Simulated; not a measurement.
# Where B_i (4-fold void) puts its levels in the gap of BP (F-43m)

Wanted: the transition levels of a self-interstitial in BP (F-43m), from a cell of 54 host atoms with 1 B put in.

Main program and level: unnamed code; place-levels on r2SCAN runs: charge-transition levels and formation energies with image-charge correction and potential alignment at the atomic sites.

**1. The structure**

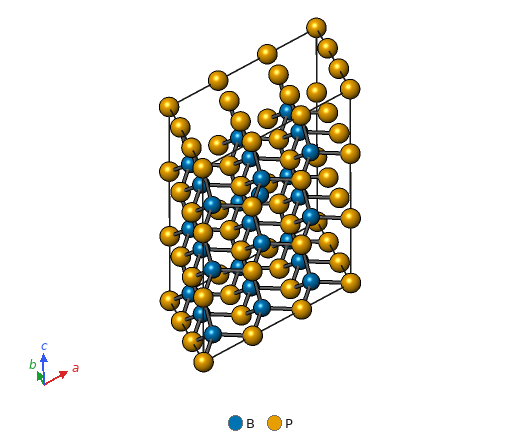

The starting structure, seen slightly off an axis (boron blue, phosphorus orange). Bonds to atoms that aren't drawn are left out. Some periodic images of atoms are drawn too.

The cell holds 55 atoms: 28 B and 27 P. Its edges and angles: a = 9.623 Å, b = 9.623 Å, c = 9.623 Å, α = 60.0°, β = 60.0°, γ = 60.0°. It derives from BP (space group F-43m). Nearest the centre at fractional (0.750, 0.083, 0.750): B55 at 0.00 Å, B41 at 1.96 Å, B37 at 1.96 Å, B5 at 1.96 Å, B47 at 1.96 Å, P36 at 2.27 Å, P52 at 2.27 Å, P22 at 2.27 Å.

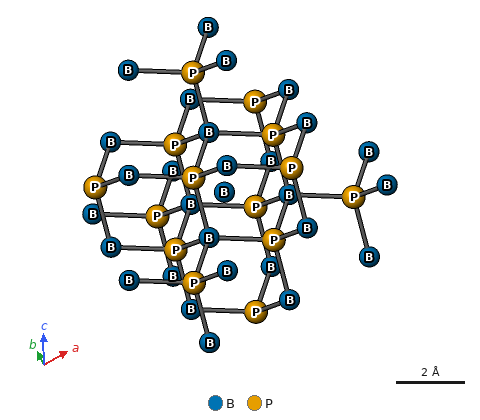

The atoms within 5 Å of the centre.

As a file:

```xyz
55
Lattice="0.0000 6.8048 6.8048 6.8048 0.0000 6.8048 6.8048 6.8048 0.0000" Properties=species:S:1:pos:R:3 pbc="T T T"
B     0.0000    0.0000    0.0000
P     3.4024    3.4024    3.4024
B     2.2683    2.2683    0.0000
P     5.6707    5.6707    3.4024
B     4.5365    4.5365    0.0000
P     7.9389    7.9389    3.4024
B     2.2683    0.0000    2.2683
P     5.6707    3.4024    5.6707
B     4.5365    2.2683    2.2683
P     7.9389    5.6707    5.6707
B     6.8048    4.5365    2.2683
P    10.2072    7.9389    5.6707
B     4.5365    0.0000    4.5365
P     7.9389    3.4024    7.9389
B     6.8048    2.2683    4.5365
P    10.2072    5.6707    7.9389
B     9.0731    4.5365    4.5365
P    12.4755    7.9389    7.9389
B     0.0000    2.2683    2.2683
P     3.4024    5.6707    5.6707
B     2.2683    4.5365    2.2683
P     5.6707    7.9389    5.6707
B     4.5365    6.8048    2.2683
P     7.9389   10.2072    5.6707
B     2.2683    2.2683    4.5365
P     5.6707    5.6707    7.9389
B     4.5365    4.5365    4.5365
P     7.9389    7.9389    7.9389
B     6.8048    6.8048    4.5365
P    10.2072   10.2072    7.9389
B     4.5365    2.2683    6.8048
P     7.9389    5.6707   10.2072
B     6.8048    4.5365    6.8048
P    10.2072    7.9389   10.2072
B     9.0731    6.8048    6.8048
P    12.4755   10.2072   10.2072
B     0.0000    4.5365    4.5365
P     3.4024    7.9389    7.9389
B     2.2683    6.8048    4.5365
P     5.6707   10.2072    7.9389
B     4.5365    9.0731    4.5365
P     7.9389   12.4755    7.9389
B     2.2683    4.5365    6.8048
P     5.6707    7.9389   10.2072
B     4.5365    6.8048    6.8048
P     7.9389   10.2072   10.2072
B     6.8048    9.0731    6.8048
P    10.2072   12.4755   10.2072
B     4.5365    4.5365    9.0731
P     7.9389    7.9389   12.4755
B     6.8048    6.8048    9.0731
P    10.2072   10.2072   12.4755
B     9.0731    9.0731    9.0731
P    12.4755   12.4755   12.4755
B     5.6707   10.2072    5.6707
```

Known beforehand: the electronic dielectric constant, 9.31, and the static one, 9.42, computed on the host (DFPT, PBEsol, on the r2SCAN cell), and a cell off the functional's own equilibrium shifts the ionic part.

The cell's shortest repeat is 9.6 Å.

**2. What was run first**

Levels follow from differences of total energies between charge states, each relaxed by itself.

Random displacements of about 0.05 Å break the site symmetry at the start, so that the relaxation can reach a distorted minimum if there is one. Forces are taken on a 2×2×2 shifted mesh. The cell holds 1 electron fewer than the neutral one, with a uniform background that keeps it neutral on the whole.

The sampling was tested on the host first: at the k-points planned (1x1x1 shifted 0.25 0.25 0.25) its energy lies 0.152 eV an atom from the dense-mesh value, so the final energies take a denser sampling.

One of the inputs; charge, spin and start change from state to state.

qp1.relax/input.yaml

```yaml
crystal:
  lattice:
    - [0.0, 2.26826757, 2.26826757]
    - [2.26826757, 0.0, 2.26826757]
    - [2.26826757, 2.26826757, 0.0]
  atoms:
    - { symbol: B, position: [0.0, 0.0, 0.0] }
    - { symbol: P, position: [0.75, 0.75, 0.75] }
  supercell: [3, 3, 3]
  defects: [{ interstitial: { symbol: B, position: [0.75, 0.083333, 0.75] } }]
total_charge: 1
basis:
  ecutwfc: 500
  xc_grid: 2
hamiltonian:
  xc: r2scan
kpoints:
  mp_grid: { grid: [2, 2, 2], shift: [0.5, 0.5, 0.5] }
scf:
  occupations: { method: fixed }
  max_iter: 100
output:
  forces: true
  charged_corrections: { epsilon: 9.31, static_epsilon: 9.42 }
relax:
  f_tol: 0.02
  max_steps: 80
  random_displacement: { amplitude: 0.05, seed: 4973 }
checkpoint:
  write: "../qp1.relax.run"
  compress: false
  write_wavefunctions: true
  write_every: 100000
```

On the command line:

```console
$ dft run input.yaml --threads 4 --pin off --max-ram 7536MiB --backend cpu --events-out ev --progress --plain --runs-dir out
```

The run of this state that the levels use, under r2SCAN:

qp1.point/input.yaml

```yaml
crystal:
  checkpoint: "../qp1.relax.run"
  host: checkpoint
total_charge: 1
basis:
  ecutwfc: 500
  xc_grid: 2
hamiltonian:
  xc: r2scan
kpoints:
  mp_grid: { grid: [2, 2, 2], shift: [0.5, 0.5, 0.5] }
scf:
  occupations: { method: fixed }
  max_iter: 100
output:
  forces: true
  eigenvalues: true
  charged_corrections:
    epsilon: 9.31
    static_epsilon: 9.42
    defect_position: [0.75, 0.083333, 0.75]
  eigenstates: { localisation: true }
  populations: true
  band_densities: [{ bands: [v1, v1] }, { bands: [c1, c1] }]
  write_density: true
  write_potential: true
  volumetric_format: npy
  elf: true
checkpoint:
  read: "../qp1.relax.run"
  write: "../qp1.point.run"
  compress: false
  write_wavefunctions: false
  write_every: 100000
```

Relaxations under r2SCAN at a 2×2×2 shifted mesh; times on 4 threads of Arm Neoverse V2, shared host:

```
charge  moment (μB)  occupations    outcome  steps  largest displacement against the far atoms (Å)     time
     0            1        fixed  converged     11                                            0.95  9.9 min
    +1            0        fixed  converged      6                                            0.07    2 min
    +2            1        fixed  converged      8                                            0.83  7.1 min
    +3            0        fixed  converged      8                                            0.08  2.6 min
    +3            2        fixed  converged     14                                            0.84   11 min
```

Single points under r2SCAN at a 2×2×2 shifted mesh; times on 4 threads of Arm Neoverse V2, shared host:

```
charge  moment (μB)  occupations    outcome  time
     0            1        fixed  converged  56 s
    +1            0        fixed  converged  22 s
    +2            1        fixed  converged  46 s
    +3            0        fixed  converged  22 s
    +3            2        fixed  converged  46 s
```

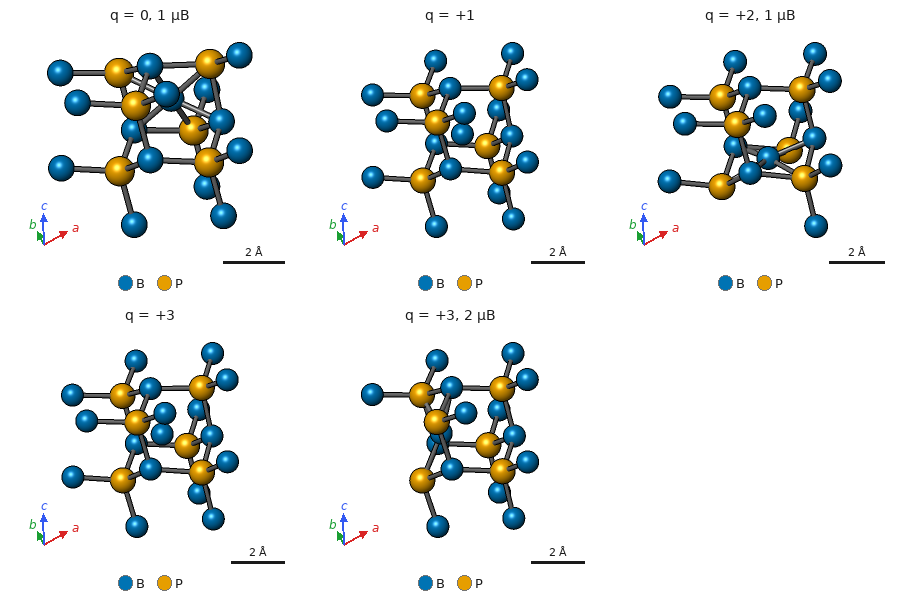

The structures near the centre after relaxation with r2SCAN, by charge.

Distances (Å) from B55 to the nearest atoms after relaxation with r2SCAN:

```
charge  moment (μB)      1.      2.      3.      4.      5.      6.
     0            1  B 1.85  B 1.85  B 1.85  P 1.94  P 1.94  P 1.94
    +1            0  B 1.92  B 1.92  B 1.92  B 1.93  P 2.33  P 2.33
    +2            1  B 1.85  B 1.85  B 1.85  P 2.00  P 2.00  P 2.00
    +3            0  B 1.91  B 1.93  B 1.93  B 1.95  P 2.32  P 2.33
    +3            2  B 1.85  B 1.85  B 1.85  P 2.00  P 2.00  P 2.00
```

**3. Levels against the band edges, r2SCAN**

A charged cell interacts with its images and the background, and its potential has another zero than the host's. place-levels removes the first by a point-charge model, screened by the static dielectric constant since the ions have relaxed around the charge, and the second by comparing potentials at atoms far from the defect.

The host is a run of the defect-free crystal in the same cutoffs, grids and k-points, so that basis and sampling errors cancel in part in the differences. The host is run in a cell of 2 atoms on a matching mesh. Its band edges are searched through the zone by a band path, so the gap is smaller than, or equal to, that on the mesh. Chemical potentials are energies per atom of B (alpha-rhombohedral (B12)), run with the same functional and cutoff.

levels.point.yaml

```yaml
host:
  run: host.point.run
states: [q0_M1.point.run, qp1.point.run, qp2_M1.point.run, qp3.point.run, qp3_M2.point.run]
geometry_from:
  q0_M1.point.run: q0_M1.relax.run
  qp1.point.run: qp1.relax.run
  qp2_M1.point.run: qp2_M1.relax.run
  qp3.point.run: qp3.relax.run
  qp3_M2.point.run: qp3_M2.relax.run
  host.point.run: host.relax.run
chemical_potentials:
  B:
    energy: -156.553983
    dataset: "<sha256 of the dataset>"
epsilon: 9.31
static_epsilon: 9.42
vertical:
  - { from: qp1.point.run, to: qp1.point_neutral.run }
  - { from: qp2_M1.point.run, to: qp2_M1.point_neutral.run }
  - { from: qp3.point.run, to: qp3.point_neutral.run }
  - { from: qp3_M2.point.run, to: qp3_M2.point_neutral.run }
```

On the command line:

```console
$ dft place-levels levels.point.yaml -- --threads 4 --pin off --max-ram 7536MiB
```

Numbers of over 12 decimals in the logs are rounded to 6 here.

Log:

```text
[... repeated set-up lines and file paths are left out, and long positions are rounded to six places ...]
(+3/+2) 0.000 eV above the valence edge (-0.956 eV without the band-filling correction), 1.408 eV under the conduction edge
(+2/+1) 0.000 eV above the valence edge (-0.191 eV without the band-filling correction), 1.408 eV under the conduction edge
(+1/0) 0.551 eV above the valence edge, 0.858 eV under the conduction edge
formation energy of charge +3: +6.155 eV with the Fermi level at the valence edge
formation energy of charge +2: +6.155 eV with the Fermi level at the valence edge
formation energy of charge +1: +6.155 eV with the Fermi level at the valence edge
formation energy of charge 0: +6.706 eV with the Fermi level at the valence edge
vertical +1 to 0: no energy, since no alignment is typed
  the change from vertical[0].from (qp1.point.run) to vertical[0].to (qp1.point_neutral.run): by its potential at epsilon 9.31 it stands at 0.703 0.030 0.696, with an rms radius of about 4.0 Å (2.3 2.3 2.3 Å across the planes of the cell's vectors); [...]
[...]
of vertical[0].from (qp1.point.run): it parts from the run at its places by a charge that spreads by about 2.3 Å along one vector (1.4 Å or more is wide), by its potential at epsilon 9.31, taken for that of held ions (one typed too small widens it), where [...]
  of vertical[0].to (qp1.point_neutral.run): band_overlap_at_count; stability_check_not_made
  of vertical[1].from (qp2_M1.point.run): stability_check_not_made; [...]
  of vertical[1].to (qp2_M1.point_neutral.run): it set out from the moments of a save, which an earlier run chose (saved_moments_taken); stability_check_not_made
  of vertical[2].from (qp3.point.run): it parts from the run at its places by a charge that spreads by about 2 Å along one vector (1.4 Å or more is wide), by its potential at epsilon 9.31, taken for that of held ions (one typed too small widens it), where the [...]
  of vertical[2].to (qp3.point_neutral.run): band_overlap_at_count; stability_check_not_made
  of vertical[3].from (qp3_M2.point.run): its moments are held at its close (magnetization.spin_locking), by a field of 0.177 eV a Bohr magneton, and its energy and levels are of the state that this holds: a run that lets them go can end lower; [...]
  of vertical[3].to (qp3_M2.point_neutral.run): it set out from the moments of a save, which an earlier run chose (saved_moments_taken); stability_check_not_made
```

Run time: 0.46 s. Hardware: 4 threads of Arm Neoverse V2, shared host.

Levels between the charges placed, in eV above the valence top:

```
        gap (eV)  (+3/+2)  (+2/+1)  (+1/0)
r2SCAN      1.41     0.00     0.00    0.55
```

Corrections by state:

```
charge  moment (μB)  image terms and alignment (eV)  band filling (eV)  ε used  over the lowest of its charge, as the program ranks them, band filling apart (eV)
    +3          0.0                           2.442             -1.147    9.42                                                                              0.000
    +2          1.0                           1.577             -0.191    9.42                                                                              0.000
    +1          0.0                           0.405                  -    9.42                                                                              0.000
     0          1.0                           0.000                  -       -                                                                              0.000
    +3          2.0                           2.451                  -    9.42                                                                              0.256
```

The charged structures listed were also run neutral, and place-levels reads from each pair, by the potential or the spins, how wide the charge is by which they differ; that can be the carrier of either run.

```
charge  rms radius (Å)  spread where it is widest against the cell (Å)  wide from (Å)  reading
    +3             3.5                                            2.01           1.36     wide
    +2             2.6                                            1.65           1.36     wide
    +1             4.0                                            2.33           1.36     wide
```

The neutral runs of these pairs need not share the spin of the lowest neutral state, and very wide values only mean spread over the cell.

From the program's caveats on the states, each cut to its opening words:

- charge +3, +3 (2 μB): it parts from the run at its places by a charge that spreads by about 2 Å along one vector (1.4 Å or more is wide), by its potential at epsilon 9.31, taken for [...]
- charge +3: a band-filling correction moves a carrier to the host's band edge, which changes its energy by -1.147 eV
- charge +3: its alignment with the host at atomic sites is doubtful: the mean over the far sites moves by -0.0632 eV from their farther parts to their nearer, more than [...]
- charge +2 (1 μB): it parts from the run at its places by a charge that spreads by about 1.6 Å along one vector (1.4 Å or more is wide), by its potential at epsilon 9.31, taken [...]
- charge +2 (1 μB): a band-filling correction moves a carrier to the host's band edge, which changes its energy by -0.191 eV
- charge +2 (1 μB): its alignment with the host at atomic sites is doubtful: the mean over the far sites moves by -0.0738 eV from their farther parts to their nearer, more than [...]
- charge +2 (1 μB): the far atoms show a dipole or second moment of the defect's charge, for which the correction takes or leaves out 0.343 eV: further moments aren't read, and [...]
- charge +2 (1 μB), 0 (1 μB), +3 (2 μB): flagged: stability check not made
- charge +1: it parts from the run at its places by a charge that spreads by about 2.3 Å along one vector (1.4 Å or more is wide), by its potential at epsilon 9.31, taken [...]
- charge 0 (1 μB): its alignment with the host at atomic sites is doubtful: the mean over the far sites moves by -0.0696 eV from their farther parts to their nearer, more than [...]
- charge +3 (2 μB): the far atoms show a dipole or second moment of the defect's charge, for which the correction takes or leaves out 0.238 eV: further moments aren't read, and [...]
- charge +3 (2 μB): its moments are held at its close (magnetization.spin_locking), by a field of 0.177 eV a Bohr magneton, and its energy and levels are of the state that this [...]
- charge +3 (2 μB): filled levels lie above empty ones at the fixed electron count

The host's formation energy from the elements is -0.485 eV per atom; it sets how far the chemical potentials can move.

Limit set by the element alone; other compounds of these elements are not counted. Chemical potentials from the elements' reference states: B 0.00 eV, P -0.97 eV. Formation energies (B-rich), with the Fermi level at the valence top and at the conduction bottom (gap 1.41 eV):

```
charge  at valence top (eV)  at conduction bottom (eV)  correction included (eV)
    +3                 6.15                      10.38                      1.30
    +2                 6.15                       8.97                      1.39
    +1                 6.15                       7.56                      0.40
     0                 6.71                       6.71                      0.00
```

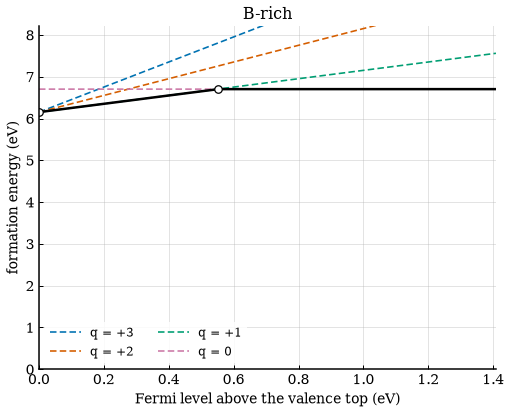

Formation energy against Fermi level; the thick line follows the lowest charge state and circles mark the transition levels.

Limit set by the element alone; other compounds of these elements are not counted. Chemical potentials from the elements' reference states: P 0.00 eV, B -0.97 eV. Formation energy by charge state (P-rich; gap 1.41 eV):

```
charge  at valence top (eV)  at conduction bottom (eV)  correction included (eV)
    +3                 7.12                      11.35                      1.30
    +2                 7.12                       9.94                      1.39
    +1                 7.12                       8.53                      0.40
     0                 7.68                       7.68                      0.00
```

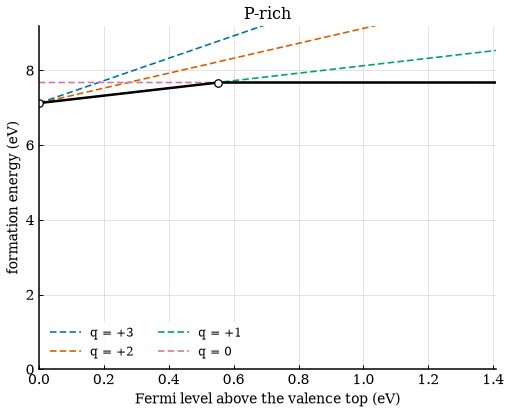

Formation energy against Fermi level; the thick line follows the lowest charge state and circles mark the transition levels.

Charge transition levels, in eV, zero at the valence-band top of the host:

```
                   conduction bottom  valence top
B_i (4-fold void)               1.41         0.00
```

```
                     level  energy (eV)
B_i (4-fold void)  (+3/+2)         0.00
B_i (4-fold void)  (+2/+1)         0.00
B_i (4-fold void)   (+1/0)         0.55
```

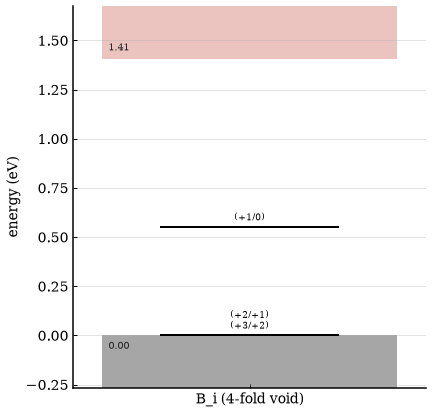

Charge transition levels. Shaded: valence and conduction bands.

**4. What came out**

```
gap of the host                                                          : 1.41 eV (r2SCAN)
level (plus 3/plus 2)                                                    : 0.00 eV above the valence top (-0.96 eV above the valence top without the band-filling term)
level (plus 2/plus 1)                                                    : 0.00 eV above the valence top (-0.19 eV above the valence top without the band-filling term)
level (plus 1/0)                                                         : 0.55 eV above the valence top
lowest of the charges placed, just above the valence top (0.02 eV)       : +1
lowest of the charges placed, just below the conduction bottom (0.02 eV) : 0
lowest formation energy at mid-gap of the charges run, B-rich            : 6.71 eV
lowest formation energy at mid-gap of the charges run, P-rich            : 7.68 eV
```

In words: Of the charges placed (0, +1, +2 and +3), the lowest changes at 0.55 eV (+1/0) above the valence top, in a gap of 1.41 eV. Charges below 0 were not placed, so these runs say nothing of levels that involve them. States placed: +3 at 0 μB and 2 μB; +2 at 1 μB; +1 at 0 μB; 0 at 1 μB. Other spin states or structures, where not listed, weren't placed. The program finds carriers beyond a band edge of the host and adds a band-filling term at charge +2 (-0.19 eV) and +3 (-1.15 eV); steps to such a charge show no bound level, and a defect level inside a band would be read the same way. Corrections reach 2.5 eV, so the cell is small for these charges and their levels are rough. At charge 0, +2 and +3 the atom put in ends up to 0.9 Å from its starting place, so the name tells the start alone and the levels can join different sites. The program doubts the alignment of potentials for at least one state, a sign that the cell is small. Keep in mind: r2SCAN makes the gap too small and tends to spread out bound carriers.

[Logs are printed without paths, hosts, clocks, repeated set-up lines and the standing remarks that a program may print on its own settings, such as how far it seeks lower states.]

[Hosts, paths, dates, database ids (printed as entryN), source tags and the programs' standing remarks are cut or masked in the printed files.]

[Where a table of states has a column of steps, it counts the stored structures, which are thinned; the runs took as many ionic steps or more.]

[A defect's name tells the site on which it was built; relaxed atoms can leave that site.]

[For some hosts the program warned that the k-mesh of the response run may be too coarse for force constants and the static dielectric constant; such warnings are not shown here.]
